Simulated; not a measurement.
**BN: geometry relaxation (part 1 of 2)**

System: BN (P6₃mc, 4 atoms in the cell).
Method: DFT PBEsol, scalar-relativistic, plane waves, PAW, no spin polarisation.

The structure derives from a Materials Project entry. It belongs to a series of runs on one base structure; here: relaxed at 7 GPa. Figures and captions count atoms from 1; the log counts them from 0 in places.

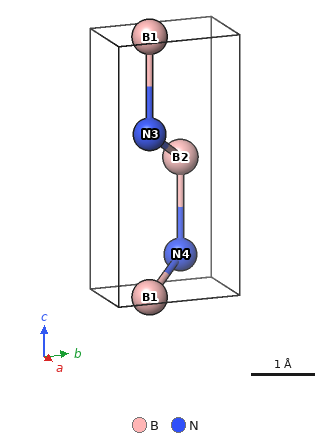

*The starting structure (ball-and-stick view of the cell of the calculation, seen slightly off an axis; atoms are numbered from 1 in the order of the input).*

Near neighbours in the crystal (not all of them lie inside the picture): B has 4 N at 1.56 to 1.57 Å; N has 4 B at 1.56 to 1.57 Å.

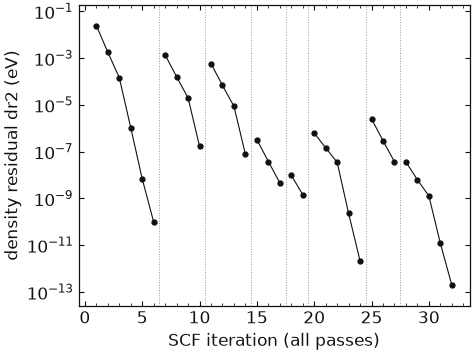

*Convergence of the self-consistent field: density residual dr2 against the SCF iteration. The dotted lines part the SCF passes of the relaxation: geometry steps, rejected trials and re-solves on a re-selected basis.*

The 8 passes take 2 to 6 iterations each, 32 in all.

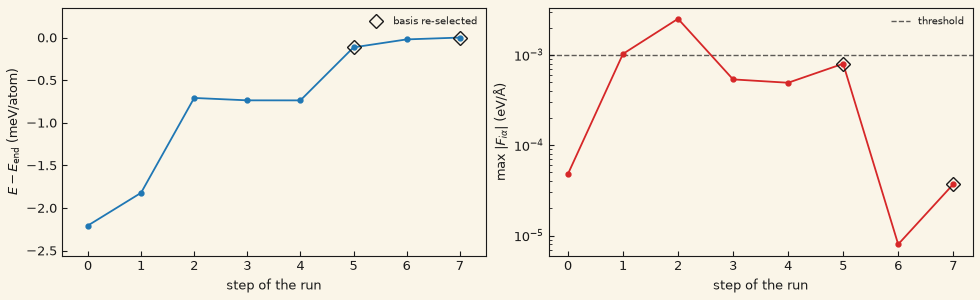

*Progress of the relaxation, step by step (the first geometry is step 0 here and step 1 in the log).*

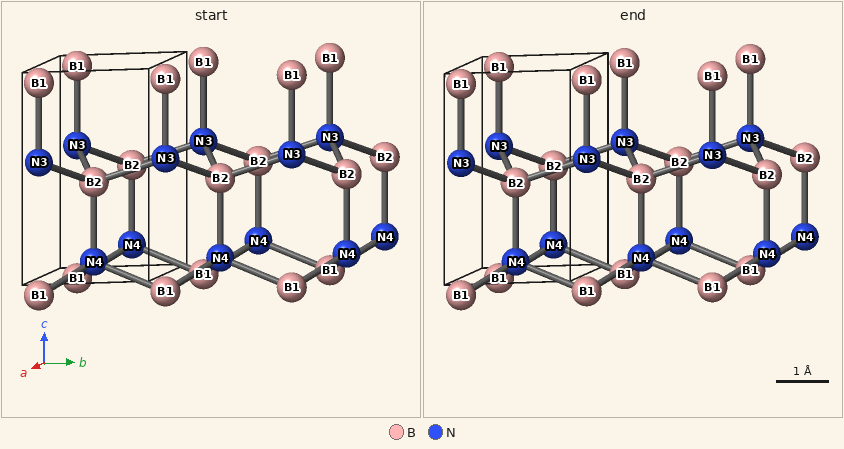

*Before (left) and after (right) the relaxation, at one scale (ball-and-stick view of the cell of the calculation, repeated 2 × 3 × 1, seen slightly off an axis).*

After 5 geometry steps the energy has risen by 2.2 meV per atom. With the target pressure of 7 GPa, the enthalpy E + pV changes by −2.3 meV per atom. Pressure: 0.00 GPa at the start and 6.99 GPa at the end. 1 further SCF at an unchanged geometry re-selected the plane-wave basis for the new cell. No atom moves by more than 0.005 Å relative to the cell. The volume changes by −1.7 %, with a = b 2.541 → 2.526 Å (−0.6 %), c 4.203 → 4.179 Å (−0.6 %). Among the contacts that change: B1–N3 1.574 → 1.564 Å, B1–N4 1.559 → 1.550 Å. The space group stays P6_3mc (No. 186). The energy change given includes the shifts at the re-selections in mid-walk, which come without any move. A last SCF at the same geometry on a re-selected plane-wave basis shifts the energy by +0.0 meV per atom. (Atoms are counted from 1 in the order of the input.)

The input and output of the run follow.

## Input
```yaml
crystal:
  lattice:
    - [2.5410113138, 0.0, 0.0]
    - [-1.2705056569, 2.2005803491, 0.0]
    - [0.0, 0.0, 4.2032955032]
  atoms:
    - { symbol: B, position: [0.6666666667, 0.3333333333, 0.9997329962] }
    - { symbol: B, position: [0.3333333333, 0.6666666667, 0.4997329962] }
    - { symbol: "N", position: [0.6666666667, 0.3333333333, 0.6252670038] }
    - { symbol: "N", position: [0.3333333333, 0.6666666667, 0.1252670038] }
basis:
  ecutwfc: 420
kpoints:
  mp_grid: { grid: [12, 12, 6] }
hamiltonian:
  xc: pbesol
scf:
  occupations: { method: fixed }
output:
  forces: true
  stress: true
  eigenvalues: true
relax:
  adjacent_minimum: "off"
  f_tol: 0.001
  max_steps: 60
  cell: { stress_tol: 0.02, p_target: 7.0 }
```

Run as:
```bash
dft run input.yaml --threads 1 --pin off --max-ram 3072MiB --backend cpu --events-out ev --progress --plain --runs-dir out
```

## Log
```
Engine: dft, x86_64-unknown-linux-gnu
Pseudopotentials: kind: paw
Pseudopotential: B, paw, valence charge 3, recommended cutoff 420 eV (normal), B.paw
Pseudopotential: N, paw, valence charge 5, recommended cutoff 420 eV (normal), N.paw
Functional definition: PBEsol
  exchange = pbesol_x
  correlation = pbesol_c
Crystal: 4 atoms, lattice volume = 23.504 Å³
Basis set: ecut = 420 eV, 465 PW (Γ), exchange–correlation on 36×36×60 points (8 copies of the dense FFT grid, shifted against one another)
Bands: 12, of which v1, the nominal top of the filled ones, is band 8 counted from 1 (7 counted from 0)
Symmetry: 12 space group operations
Space group: P63mc (ITA 186), of the structure as read, at distance tolerance 2.9e-5 Å
k-points: 76 of 864 (time reversal used)
Non-local potential: B, projectors of the file, l = 0: 2, l = 1: 2, l = 2: 1
Non-local potential: N, projectors of the file, l = 0: 2, l = 1: 2, l = 2: 1
PAW form: soft (Blöchl's): semilocal exchange-correlation on the pseudo side does not see the compensation charge
PAW frozen core: B, regenerated for the run's functional, and the local potential with it (the file was generated under x = pbe(κ = 0.804, μ = 0.2195149727645171), c = pbe(β = 0.06672455060314922))
PAW frozen core: N, regenerated for the run's functional, and the local potential with it (the file was generated under x = pbe(κ = 0.804, μ = 0.2195149727645171), c = pbe(β = 0.06672455060314922))
PAW one-centre angular grid: B, 110 points (default); XC on 64 Gauss nodes
PAW one-centre angular grid: N, 110 points (default); XC on 64 Gauss nodes
Initial density: superposition of atomic densities (neutral atoms: chi_scale 0, normalization atom), corrected by the library's trained network
Initial wavefunctions: pseudopotential atomic-orbital guess
Functional: x = pbesol(κ = 0.804, μ = 0.12345679012345678), c = pbesol(β = 0.046)
SCF iter   1: F=—  HF=-1067.613336 eV  |F-HF|=—  |Δ(HF+E_count)|=         —  Δρ=1.16e-2  dr2=2.44e-2  ethr=1.77e-3  ⟨swp⟩=4.6  Hψ=4282  notcnv=0  defer=112
preconditioner: auto → none  [insulator: Δε(μ)=4.853 eV  Ē_g=17.572 eV  n_scr=2 (ndim 8)  ℏωp=30.6 eV  f_vac=0.000  ε∞_Penn≈4.0]
SCF iter   2: F=—  HF=-1067.605806 eV  |F-HF|=—  |Δ(HF+E_count)|=   7.53e-3  Δρ=3.22e-3  dr2=1.79e-3  ethr=1.53e-4  ⟨swp⟩=2.8  Hψ=2196  notcnv=0  defer=149
SCF iter   3: F=—  HF=-1067.605295 eV  |F-HF|=—  |Δ(HF+E_count)|=   5.11e-4  Δρ=9.82e-4  dr2=1.45e-4  ethr=1.12e-5  ⟨swp⟩=2.0  Hψ=1526  notcnv=0  defer=149
SCF iter   4: F=—  HF=-1067.605276 eV  |F-HF|=—  |Δ(HF+E_count)|=   1.88e-5  Δρ=1.20e-4  dr2=1.05e-6  ethr=9.05e-7  ⟨swp⟩=2.4  Hψ=1535  notcnv=0  defer=117
SCF iter   5: F=—  HF=-1067.605283 eV  |F-HF|=—  |Δ(HF+E_count)|=   7.42e-6  Δρ=7.50e-6  dr2=6.85e-9  ethr=6.56e-9  ⟨swp⟩=2.6  Hψ=1531  notcnv=0
SCF iter   6: F=-1067.605283 eV  HF=-1067.605283 eV  |F-HF|=4.68e-11  |Δ(HF+E_count)|=   2.56e-9  Δρ=1.04e-6  dr2=9.74e-11  ethr=4.28e-11  ⟨swp⟩=2.8  Hψ=4152  notcnv=0
SCF 1 converged in 6 iterations: F = -1067.605283 eV  dr2 = 9.74e-11
  greatest PAW one-centre occupation: 0.786 electrons in one spin orbital (limit 2), on the N atom at site 3 (counted from 0), in its partial waves of l = 0
relax step   1: F+E_penalty+E_count = -1067.60528346 eV  Δ(F+E_penalty+E_count) = +0.000e0 eV  max|allowed force component| = 4.812e-5 eV/Å  Δτ_max = 0.0000 Å  P = -0.005 GPa  Ω = 23.504 Å³  (6 SCF iters, dr2 threshold 1.00e-7 eV, accepted)
Crystal: 4 atoms, lattice volume = 23.259 Å³
Initial density: handed on by an earlier stage of this run
Initial wavefunctions: those handed on with the density
iter 1 solved again at ethr=8.91e-6 eV; its pass at ethr=3.10e-3 eV (dr2=1.43e-3 eV) is discarded
SCF iter   1: F=—  HF=-1067.604205 eV  |F-HF|=—  |Δ(HF+E_count)|=         —  Δρ=2.61e-3  dr2=1.36e-3  ethr=8.91e-6  ⟨swp⟩=1.8  Hψ=5019  notcnv=0  defer=146
preconditioner: auto → none  [insulator: Δε(μ)=4.967 eV  Ē_g=17.747 eV  n_scr=2 (ndim 8)  ℏωp=30.8 eV  f_vac=0.000  ε∞_Penn≈4.0]
SCF iter   2: F=—  HF=-1067.603788 eV  |F-HF|=—  |Δ(HF+E_count)|=   4.16e-4  Δρ=9.50e-4  dr2=1.58e-4  ethr=8.53e-6  ⟨swp⟩=2.0  Hψ=1540  notcnv=0  defer=149
SCF iter   3: F=—  HF=-1067.603752 eV  |F-HF|=—  |Δ(HF+E_count)|=   3.60e-5  Δρ=3.12e-4  dr2=1.99e-5  ethr=9.86e-7  ⟨swp⟩=2.9  Hψ=1576  notcnv=0  defer=3
SCF iter   4: F=-1067.603749 eV  HF=-1067.603749 eV  |F-HF|=6.96e-8  |Δ(HF+E_count)|=   3.52e-6  Δρ=4.55e-5  dr2=1.68e-7  ethr=2.50e-9  ⟨swp⟩=5.1  Hψ=5626  notcnv=0
SCF 2 converged in 4 iterations: F = -1067.603749 eV  dr2 = 1.68e-7
  greatest PAW one-centre occupation: 0.787 electrons in one spin orbital (limit 2), on the N atom at site 3 (counted from 0), in its partial waves of l = 0
relax step   2: F+E_penalty+E_count = -1067.60374896 eV  Δ(F+E_penalty+E_count) = +1.534e-3 eV  max|allowed force component| = 1.027e-3 eV/Å  Δτ_max = 0.0002 Å  P = +4.230 GPa  Ω = 23.259 Å³  energy of the carried Pulay correction = +1.669e-3 eV  (4 SCF iters, dr2 threshold 4.00e-7 eV, accepted)
Crystal: 4 atoms, lattice volume = 23.101 Å³
Basis set: ecut = 420 eV, 451 PW (Γ), exchange–correlation on 36×36×60 points (8 copies of the dense FFT grid, shifted against one another)
iter 1 solved again at ethr=3.82e-6 eV; its pass at ethr=3.10e-3 eV (dr2=6.11e-4 eV) is discarded
SCF iter   1: F=—  HF=-1067.599485 eV  |F-HF|=—  |Δ(HF+E_count)|=         —  Δρ=1.71e-3  dr2=5.86e-4  ethr=3.82e-6  ⟨swp⟩=1.7  Hψ=4933  notcnv=0  defer=116
preconditioner: auto → none  [insulator: Δε(μ)=4.945 eV  Ē_g=17.822 eV  n_scr=2 (ndim 8)  ℏωp=30.9 eV  f_vac=0.000  ε∞_Penn≈4.0]
SCF iter   2: F=—  HF=-1067.599310 eV  |F-HF|=—  |Δ(HF+E_count)|=   1.75e-4  Δρ=6.29e-4  dr2=6.76e-5  ethr=3.66e-6  ⟨swp⟩=2.0  Hψ=1528  notcnv=0  defer=146
SCF iter   3: F=—  HF=-1067.599298 eV  |F-HF|=—  |Δ(HF+E_count)|=   1.26e-5  Δρ=2.07e-4  dr2=8.66e-6  ethr=4.23e-7  ⟨swp⟩=2.9  Hψ=1567  notcnv=0
SCF iter   4: F=-1067.599296 eV  HF=-1067.599296 eV  |F-HF|=3.30e-8  |Δ(HF+E_count)|=   1.30e-6  Δρ=3.09e-5  dr2=7.65e-8  ethr=2.50e-9  ⟨swp⟩=4.9  Hψ=5378  notcnv=0
SCF 3 converged in 4 iterations: F = -1067.599296 eV  dr2 = 7.65e-8
relax step   3: F+E_penalty+E_count = -1067.59929649 eV  Δ(F+E_penalty+E_count) = +4.452e-3 eV  max|allowed force component| = 2.514e-3 eV/Å  Δτ_max = 0.0001 Å  P = +7.056 GPa  Ω = 23.101 Å³  energy of the carried Pulay correction = +2.751e-3 eV  (4 SCF iters, dr2 threshold 4.00e-7 eV, accepted)
Crystal: 4 atoms, lattice volume = 23.104 Å³
iter 1 solved again at ethr=2.08e-9 eV; its pass at ethr=3.10e-3 eV (dr2=3.32e-7 eV) is discarded
SCF iter   1: F=—  HF=-1067.599405 eV  |F-HF|=—  |Δ(HF+E_count)|=         —  Δρ=5.31e-5  dr2=3.27e-7  ethr=2.08e-9  ⟨swp⟩=2.6  Hψ=5263  notcnv=0
preconditioner: auto → none  [insulator: Δε(μ)=4.926 eV  Ē_g=17.815 eV  n_scr=2 (ndim 8)  ℏωp=30.9 eV  f_vac=0.000  ε∞_Penn≈4.0]
SCF iter   2: F=—  HF=-1067.599408 eV  |F-HF|=—  |Δ(HF+E_count)|=   2.58e-6  Δρ=1.78e-5  dr2=3.76e-8  ethr=2.04e-9  ⟨swp⟩=2.2  Hψ=1455  notcnv=0
SCF iter   3: F=-1067.599408 eV  HF=-1067.599408 eV  |F-HF|=1.43e-9  |Δ(HF+E_count)|=   8.23e-9  Δρ=7.09e-6  dr2=4.64e-9  ethr=1.26e-10  ⟨swp⟩=5.0  Hψ=4420  notcnv=0
SCF 4 converged in 3 iterations: F = -1067.599408 eV  dr2 = 4.64e-9
relax step   4: F+E_penalty+E_count = -1067.59940793 eV  Δ(F+E_penalty+E_count) = -1.114e-4 eV  max|allowed force component| = 5.357e-4 eV/Å  Δτ_max = 0.0000 Å  P = +6.998 GPa  Ω = 23.104 Å³  energy of the carried Pulay correction = +2.730e-3 eV  (3 SCF iters, dr2 threshold 2.02e-8 eV, accepted)
iter 1 solved again at ethr=5.39e-11 eV; its pass at ethr=3.10e-3 eV (dr2=8.62e-9 eV) is discarded
SCF iter   1: F=—  HF=-1067.599407 eV  |F-HF|=—  |Δ(HF+E_count)|=         —  Δρ=9.22e-6  dr2=9.83e-9  ethr=5.39e-11  ⟨swp⟩=2.0  Hψ=5320  notcnv=0
preconditioner: auto → none  [insulator: Δε(μ)=4.927 eV  Ē_g=17.815 eV  n_scr=2 (ndim 8)  ℏωp=30.9 eV  f_vac=0.000  ε∞_Penn≈4.0]
SCF iter   2: F=-1067.599410 eV  HF=-1067.599410 eV  |F-HF|=3.15e-10  |Δ(HF+E_count)|=   2.67e-6  Δρ=3.67e-6  dr2=1.44e-9  ethr=1.13e-11  ⟨swp⟩=3.0  Hψ=3679  notcnv=0
SCF 5 converged in 2 iterations: F = -1067.599410 eV  dr2 = 1.44e-9
relax step   5: F+E_penalty+E_count = -1067.59941006 eV  Δ(F+E_penalty+E_count) = -2.129e-6 eV  max|allowed force component| = 4.917e-4 eV/Å  Δτ_max = 0.0000 Å  P = +6.997 GPa  Ω = 23.104 Å³  energy of the carried Pulay correction = +2.730e-3 eV  (2 SCF iters, dr2 threshold 1.81e-9 eV, accepted)
Initial wavefunctions: pseudopotential atomic-orbital guess (no wavefunctions were taken with the density)
iter 1 solved again at ethr=1.61e-8 eV; its pass at ethr=3.10e-3 eV (dr2=2.58e-6 eV) is discarded
```

Timing: a run of the PBEsol cell relaxation behind this (4 atoms in its input) needed 16 s on one thread of Arm Neoverse V2, with a peak memory of 0.3 GiB. The host was shared, so the time is rough. The program was a development build.
